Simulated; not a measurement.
# Run report: Zr₁₆O₅, geometry relaxation (part 1 of 4)

Zr₁₆O₅ (defect cell, 63 atoms in the cell), computed with DFT PBE, scalar-relativistic, plane waves, PAW, spin-polarised.

The structure derives from an entry of the Crystallography Open Database.

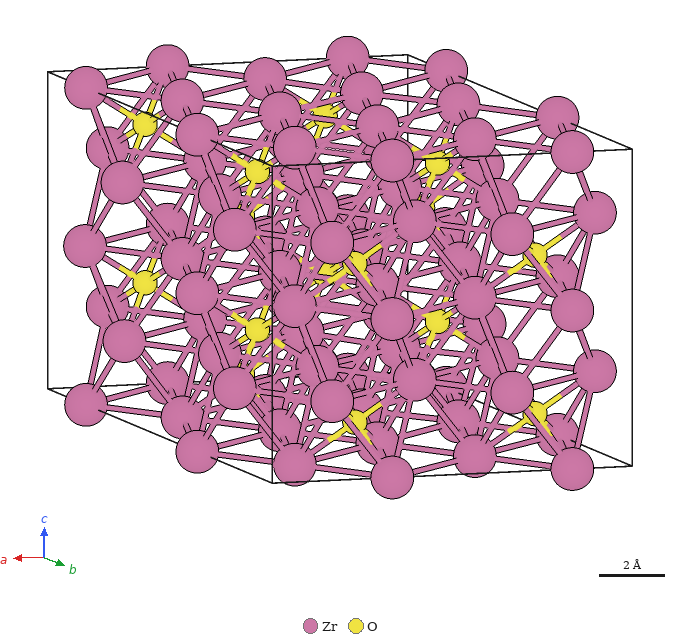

The structure as given in the input (ball-and-stick view of the cell of the calculation, seen at an oblique angle).

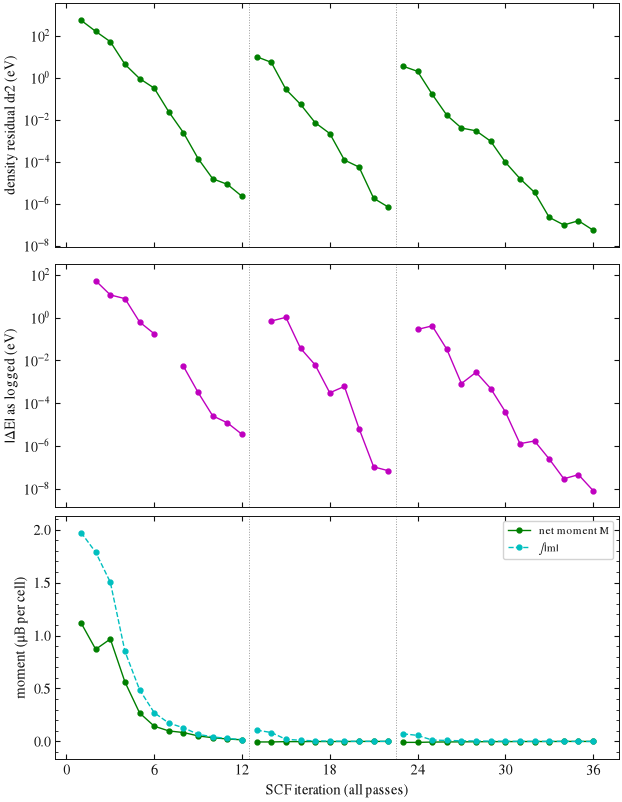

Convergence of the self-consistent field: density residual dr2, size of the energy change and magnetic moment against the SCF iteration. The dotted lines part the SCF passes of the relaxation: geometry steps, rejected trials and re-solves on a re-selected basis. The passes take 12, 10 and 14 iterations. The net moment goes from 1.1 to 0.0 μB per cell, and ∫|m| falls to zero.

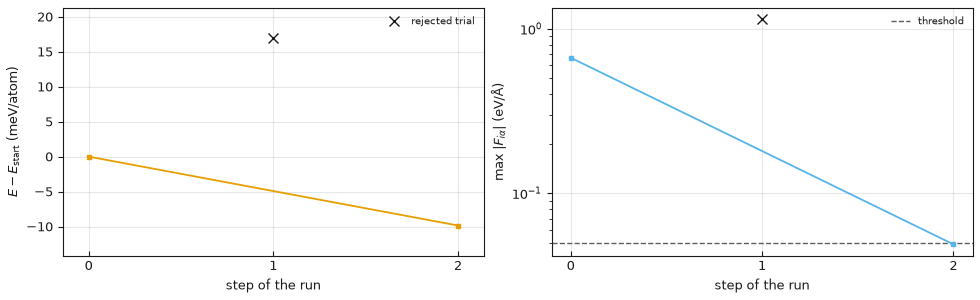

Progress of the relaxation, step by step (the first geometry is step 0 here and step 1 in the log).

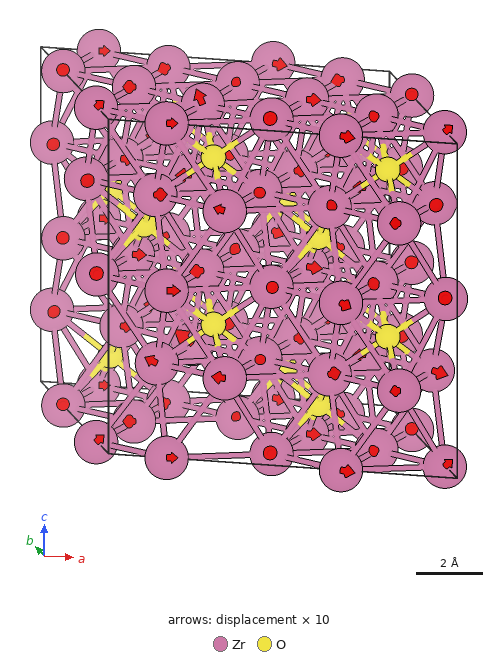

The starting structure with the displacements as red arrows, magnified 10 times (ball-and-stick view of the cell of the calculation, seen slightly off an axis). The largest move is that of Zr27, 0.077 Å. By element the largest moves are Zr 0.077 Å, O 0.013 Å. The lattice vectors keep their values. Among the contacts that change: Zr27–Zr41 3.346 → 3.243 Å, Zr15–Zr27 3.191 → 3.288 Å, Zr4–Zr27 3.273 → 3.176 Å, Zr9–Zr41 3.339 → 3.253 Å. Among the angles that change: Zr25–O56–Zr34 180.0° → 177.4°, Zr5–O54–Zr47 89.2° → 91.5°, Zr4–O58–Zr27 91.0° → 88.7°. The energy falls by 9.9 meV per atom in 2 geometry steps. Largest force component: 0.67 eV/Å at the start, 0.049 eV/Å at the end. The line search rejected the trial step at point 1 (counted from 0) and went back. (Atoms are counted from 1 in the order of the input.)

The input that produced these results follows, with the program's output.

### Input file
```yaml
crystal:
  lattice:
    - [11.2344, 0.0, 0.0]
    - [-5.6172, 9.729276, 0.0]
    - [0.0, 0.0, 10.37]
  atoms:
    - { symbol: Zr, position: [0.16665, 0.0, 0.0] }
    - { symbol: Zr, position: [0.16665, 0.0, 0.5] }
    - { symbol: Zr, position: [0.1699766382, 0.4982638488, 0.0011024107], spin: 0.5 }
    - { symbol: Zr, position: [0.16665, 0.5, 0.5] }
    - { symbol: Zr, position: [0.66665, 0.0, 0.0] }
    - { symbol: Zr, position: [0.66665, 0.0, 0.5] }
    - { symbol: Zr, position: [0.66665, 0.5, 0.0] }
    - { symbol: Zr, position: [0.66665, 0.5, 0.5] }
    - { symbol: Zr, position: [0.1712964592, 0.1671294176, 0.2467552967], spin: 0.5 }
    - { symbol: Zr, position: [0.16665, 0.16665, 0.75] }
    - { symbol: Zr, position: [0.16665, 0.66665, 0.25] }
    - { symbol: Zr, position: [0.16665, 0.66665, 0.75] }
    - { symbol: Zr, position: [0.66665, 0.16665, 0.25] }
    - { symbol: Zr, position: [0.66665, 0.16665, 0.75] }
    - { symbol: Zr, position: [0.66665, 0.66665, 0.25] }
    - { symbol: Zr, position: [0.66665, 0.66665, 0.75] }
    - { symbol: Zr, position: [-0.003399378, 0.1658533712, -0.0013813035], spin: 0.5 }
    - { symbol: Zr, position: [0.0, 0.16665, 0.5] }
    - { symbol: Zr, position: [0.0, 0.66665, 0.0] }
    - { symbol: Zr, position: [0.0, 0.66665, 0.5] }
    - { symbol: Zr, position: [0.5, 0.16665, 0.0] }
    - { symbol: Zr, position: [0.5, 0.16665, 0.5] }
    - { symbol: Zr, position: [0.5, 0.66665, 0.0] }
    - { symbol: Zr, position: [0.5, 0.66665, 0.5] }
    - { symbol: Zr, position: [0.33335, 0.0, 0.25] }
    - { symbol: Zr, position: [0.33335, 0.0, 0.75] }
    - { symbol: Zr, position: [0.3387239809, 0.5026794818, 0.2443016778], spin: 0.5 }
    - { symbol: Zr, position: [0.33335, 0.5, 0.75] }
    - { symbol: Zr, position: [0.83335, 0.0, 0.25] }
    - { symbol: Zr, position: [0.83335, 0.0, 0.75] }
    - { symbol: Zr, position: [0.83335, 0.5, 0.25] }
    - { symbol: Zr, position: [0.83335, 0.5, 0.75] }
    - { symbol: Zr, position: [0.3350233493, 0.3331028922, -0.0042297548], spin: 0.5 }
    - { symbol: Zr, position: [0.33335, 0.33335, 0.5] }
    - { symbol: Zr, position: [0.33335, 0.83335, 0.0] }
    - { symbol: Zr, position: [0.33335, 0.83335, 0.5] }
    - { symbol: Zr, position: [0.83335, 0.33335, 0.0] }
    - { symbol: Zr, position: [0.83335, 0.33335, 0.5] }
    - { symbol: Zr, position: [0.83335, 0.83335, 0.0] }
    - { symbol: Zr, position: [0.83335, 0.83335, 0.5] }
    - { symbol: Zr, position: [-0.0051397597, 0.3338203644, 0.2495676213], spin: 0.5 }
    - { symbol: Zr, position: [0.0, 0.33335, 0.75] }
    - { symbol: Zr, position: [0.0, 0.83335, 0.25] }
    - { symbol: Zr, position: [0.0, 0.83335, 0.75] }
    - { symbol: Zr, position: [0.5, 0.33335, 0.25] }
    - { symbol: Zr, position: [0.5, 0.33335, 0.75] }
    - { symbol: Zr, position: [0.5, 0.83335, 0.25] }
    - { symbol: Zr, position: [0.5, 0.83335, 0.75] }
    - { symbol: O, position: [0.166667, 0.333333, 0.625] }
    - { symbol: O, position: [0.166667, 0.833333, 0.125] }
    - { symbol: O, position: [0.166667, 0.833333, 0.625] }
    - { symbol: O, position: [0.666667, 0.333333, 0.125] }
    - { symbol: O, position: [0.666667, 0.333333, 0.625] }
    - { symbol: O, position: [0.666667, 0.833333, 0.125] }
    - { symbol: O, position: [0.666667, 0.833333, 0.625] }
    - { symbol: O, position: [0.333333, 0.166667, 0.375] }
    - { symbol: O, position: [0.333333, 0.166667, 0.875] }
    - { symbol: O, position: [0.333333, 0.666667, 0.375] }
    - { symbol: O, position: [0.333333, 0.666667, 0.875] }
    - { symbol: O, position: [0.833333, 0.166667, 0.375] }
    - { symbol: O, position: [0.833333, 0.166667, 0.875] }
    - { symbol: O, position: [0.833333, 0.666667, 0.375] }
    - { symbol: O, position: [0.833333, 0.666667, 0.875] }
magnetization:
  spin_polarized: true
basis:
  ecutwfc: 420
  fft_grid_basis: typed
kpoints:
  mp_grid: { grid: [3, 3, 1] }
hamiltonian:
  xc: pbe
  pseudopotentials: { kind: paw }
scf:
  occupations: { method: gaussian, width: 0.05 }
output:
  forces: true
  stress: false
  eigenvalues: false
  bader: false
  write_density: false
  volumetric_format: npy
  populations: true
relax:
  adjacent_minimum: "off"
  max_steps: 30
  f_tol: 0.05
```

Run as:
```bash
dft run input.yaml --threads 8 --pin off --max-ram 16384MiB --backend cpu --events-out ev --progress --plain --runs-dir out
```

### The program's output
```
settings of this run that can trade accuracy for cost: output.eigenvalues: false. Do not mix this run's numbers with those of runs without the same settings; the input reference describes each key
Engine: dft, aarch64-unknown-linux-gnu
Pseudopotentials: kind: paw
Pseudopotential: Zr, paw, valence charge 12, recommended cutoff 420 eV (normal), Zr.paw
Pseudopotential: O, paw, valence charge 6, recommended cutoff 420 eV (normal), O.paw
Functional definition: PBE
  parameter kappa = 0.804
  parameter beta = 0.06672455060314922
  exchange = pbe_x(kappa = kappa, mu = beta*pi^2/3)
  correlation = pbe_c(beta = beta)
Crystal: 63 atoms, lattice volume = 1133.468 Å³
Basis set: ecut = 420 eV, 22217 PW (Γ), exchange–correlation on 160×160×144 points (8 copies of the dense FFT grid, shifted against one another)
Bands: 402, of which v1, the nominal top of the filled ones, is band 333 counted from 1 (332 counted from 0)
Symmetry: 1 space group operations
Space group: P1 (ITA 1), of the structure as read, at distance tolerance 1.0e-4 Å
Magnetic group: BNS 1.1 (UNI 1), of the structure as read, at distance tolerance 1.0e-4 Å
k-points: 5 of 9 (time reversal used)
Non-local potential: Zr, projectors of the file, l = 0: 3, l = 1: 2, l = 2: 2, l = 3: 2
Non-local potential: O, projectors of the file, l = 0: 2, l = 1: 2, l = 2: 1
PAW form: soft (Blöchl's): semilocal exchange-correlation on the pseudo side does not see the compensation charge
PAW one-centre angular grid: Zr, 590 points (default); XC on 64 Gauss nodes
PAW one-centre angular grid: O, 110 points (default); XC on 64 Gauss nodes
Initial density: superposition of atomic densities (chi_scale 0.1, normalization cell, long waves kept (reshape's long-wave potential 0.53 eV rms))
Starting moments: Σ|m| = 3 μB on 6 of 63 sites
Initial wavefunctions: pseudopotential atomic-orbital guess
Functional: x = pbe(κ = 0.804, μ = 0.2195149727645171), c = pbe(β = 0.06672455060314922)
SCF iter   1: F=—  HF=-209452.837820 eV  |F-HF|=—  |Δ(HF+E_count)|=         —  Δρ=7.78e-2 (↑7.74e-2 ↓7.78e-2)  dr2=5.50e2  dr2_m=6.63e-2  M=1.119 μB ∫|m|=1.973 μB  β_m=0.30  ethr=3.10e-3  ⟨swp⟩=7.8  Hψ=16233  notcnv=0  defer=51
Mixer restart at iter 1: flushing history
preconditioner: auto → Kerker (q_TF=auto, 2.497 Å⁻¹)  [metal: Δε(μ)=0.016 eV  Ē_g=5.187 eV  σ=0.050 eV  W_gap=0.17  n_scr=302 (ndim 8)  ℏωp=18.5 eV  f_vac=0.000  D(μ)=49.00/eV (n_scr^D=404)]
spin=Collinear: Kerker preconditioning applied to the charge; magnetization (m = ρ↑ − ρ↓) channel mixes plain (no charge-response kernel on spin).
SCF iter   2: F=—  HF=-209399.218589 eV  |F-HF|=—  |Δ(HF+E_count)|=    5.36e1  Δρ=2.45e-2 (↑2.33e-2 ↓2.45e-2)  dr2=1.63e2  dr2_m=4.45e-2  M=0.870 μB ∫|m|=1.786 μB  β_m=0.36  ethr=3.10e-3  ⟨swp⟩=3.8  Hψ=7662  notcnv=0  defer=518
SCF iter   3: F=—  HF=-209387.634344 eV  |F-HF|=—  |Δ(HF+E_count)|=    1.16e1  Δρ=1.37e-2 (↑1.31e-2 ↓1.37e-2)  dr2=5.24e1  dr2_m=1.96e-2  M=0.967 μB ∫|m|=1.503 μB  β_m=0.57  ethr=3.10e-3  ⟨swp⟩=2.2  Hψ=6062  notcnv=0  defer=575
SCF iter   4: F=—  HF=-209379.844459 eV  |F-HF|=—  |Δ(HF+E_count)|=    7.79e0  Δρ=5.59e-3 (↑5.59e-3 ↓5.05e-3)  dr2=4.37e0  dr2_m=3.19e-3  M=0.561 μB ∫|m|=0.850 μB  β_m=0.79  ethr=3.10e-3  ⟨swp⟩=2.0  Hψ=5988  notcnv=0  defer=590
SCF iter   5: F=—  HF=-209380.475378 eV  |F-HF|=—  |Δ(HF+E_count)|=   6.31e-1  Δρ=3.20e-3 (↑3.18e-3 ↓3.20e-3)  dr2=9.19e-1  dr2_m=9.51e-4  M=0.269 μB ∫|m|=0.488 μB  β_m=0.76  ethr=6.57e-4  ⟨swp⟩=3.0  Hψ=5903  notcnv=0  defer=572
SCF iter   6: F=—  HF=-209380.298529 eV  |F-HF|=—  |Δ(HF+E_count)|=   1.77e-1  Δρ=1.63e-3 (↑1.50e-3 ↓1.63e-3)  dr2=3.20e-1  dr2_m=2.34e-4  M=0.144 μB ∫|m|=0.271 μB  β_m=0.69  ethr=1.38e-4  ⟨swp⟩=2.0  Hψ=5547  notcnv=0  defer=572
SCF iter   7: F=—  HF=-209380.296974 eV  |F-HF|=—  |Δ(HF+E_count)|=         —  Δρ=4.78e-4 (↑4.04e-4 ↓4.78e-4)  dr2=2.36e-2  dr2_m=1.00e-4  M=0.099 μB ∫|m|=0.173 μB  β_m=0.69  ethr=4.81e-5  ⟨swp⟩=2.0  Hψ=5353  notcnv=0  defer=572
SCF iter   8: F=—  HF=-209380.302268 eV  |F-HF|=—  |Δ(HF+E_count)|=   5.29e-3  Δρ=2.08e-4 (↑1.73e-4 ↓2.08e-4)  dr2=2.40e-3  dr2_m=4.63e-5  M=0.084 μB ∫|m|=0.129 μB  β_m=0.85  ethr=3.54e-6  ⟨swp⟩=1.8  Hψ=4852  notcnv=0  defer=572
SCF iter   9: F=—  HF=-209380.302587 eV  |F-HF|=—  |Δ(HF+E_count)|=   3.19e-4  Δρ=5.15e-5 (↑5.15e-5 ↓4.63e-5)  dr2=1.41e-4  dr2_m=9.75e-6  M=0.052 μB ∫|m|=0.067 μB  β_m=0.86  ethr=3.60e-7  ⟨swp⟩=2.0  Hψ=5285  notcnv=0  defer=572
SCF iter  10: F=—  HF=-209380.302613 eV  |F-HF|=—  |Δ(HF+E_count)|=   2.56e-5  Δρ=2.44e-5 (↑2.44e-5 ↓2.21e-5)  dr2=1.53e-5  dr2_m=3.36e-6  M=0.035 μB ∫|m|=0.043 μB  β_m=0.93  ethr=2.12e-8  ⟨swp⟩=2.0  Hψ=5412  notcnv=0  defer=572
SCF iter  11: F=—  HF=-209380.302625 eV  |F-HF|=—  |Δ(HF+E_count)|=   1.21e-5  Δρ=1.56e-5 (↑1.36e-5 ↓1.56e-5)  dr2=8.33e-6  dr2_m=9.68e-7  M=0.023 μB ∫|m|=0.028 μB  β_m=0.91  ethr=2.30e-9  ⟨swp⟩=1.0  Hψ=9698  notcnv=0
SCF iter  12: F=-209380.302628 eV  HF=-209380.302629 eV  |F-HF|=1.11e-6  |Δ(HF+E_count)|=   3.51e-6  Δρ=9.26e-6 (↑7.80e-6 ↓9.26e-6)  dr2=2.23e-6  dr2_m=3.92e-7  M=0.015 μB ∫|m|=0.018 μB  ethr=1.25e-9  ⟨swp⟩=3.0  Hψ=7243  notcnv=0
WARN: the starting moments were not kept: the SCF closed with an absolute magnetisation of 1.8e-2 μB, where they sum to 3 μB in size (6 sites). That is at most 0.1 of that sum. Measured as dr2_m measures the in/out step, that magnetisation stands 2.0e-6 eV from none, at or under the dr2_threshold of 6.3e-5 eV: it is no larger than a step whose dr2_m would equal this threshold. The system may hold no moment; this SCF shows only that its start led to no more than that. To try another start: raise the starting moments (crystal.atoms[].spin, magnetization.per_species, magnetization.initial_magnetization, or on a non-collinear deck that types none of these the spinor_matrix: blocks that start its atoms; where the total moment is fixed, keep their sum and leave initial_magnetization as it is; typed ones take the place of any that the run laid by itself, positive ones on a crystal's lanthanoids without a Hubbard term where scf.initial_density.shell_occupations: [] is typed) or, if the notice of its spin-set hold's release reads "site moments contracting" or "site moments show no strong build", lengthen the hold (scf.mixing.spin_hold: { on: { confirm: 4 } }). Each may lead to a state that holds a moment. A second SCF, from the converged charge density, with the starting moments and any scf.initial_density.shell_occupations laid on it anew, would have followed, and was not run: the deck does not ask for one (magnetization.retry_lost_moments is false, the default). To let it run, set magnetization.retry_lost_moments: true and run the deck again, where that key's refused combinations let it; where memory then withholds it, that run's warning says so.
SCF 1 converged in 12 iterations: F = -209380.302628 eV  dr2 = 2.23e-6
  greatest PAW one-centre occupation: 0.996 electrons in one spin orbital (limit 2), on the Zr atom at site 32 (counted from 0), in its partial waves of l = 0
relax step   1: F+E_penalty+E_count = -209380.30262753 eV  Δ(F+E_penalty+E_count) = +0.000e0 eV  max|allowed force component| = 6.672e-1 eV/Å  Δτ_max = 0.0000 Å  (12 SCF iters, dr2 threshold 6.25e-5 eV, accepted)
Initial density: handed on by an earlier stage of this run
Starting moments: Σ|m| = 3 μB on 6 of 63 sites; this step starts from the density that it was given
Initial wavefunctions: those handed on with the density
iter 1 solved again at ethr=1.49e-3 eV; its pass at ethr=3.10e-3 eV (dr2=9.93e0 eV) is discarded
```

Timing: the run behind this (63 atoms in its input) took 17 min of wall time on 8 threads of Arm Neoverse N1, with a peak memory of 10 GiB. The host was shared, so the time is rough. The program was a development build.
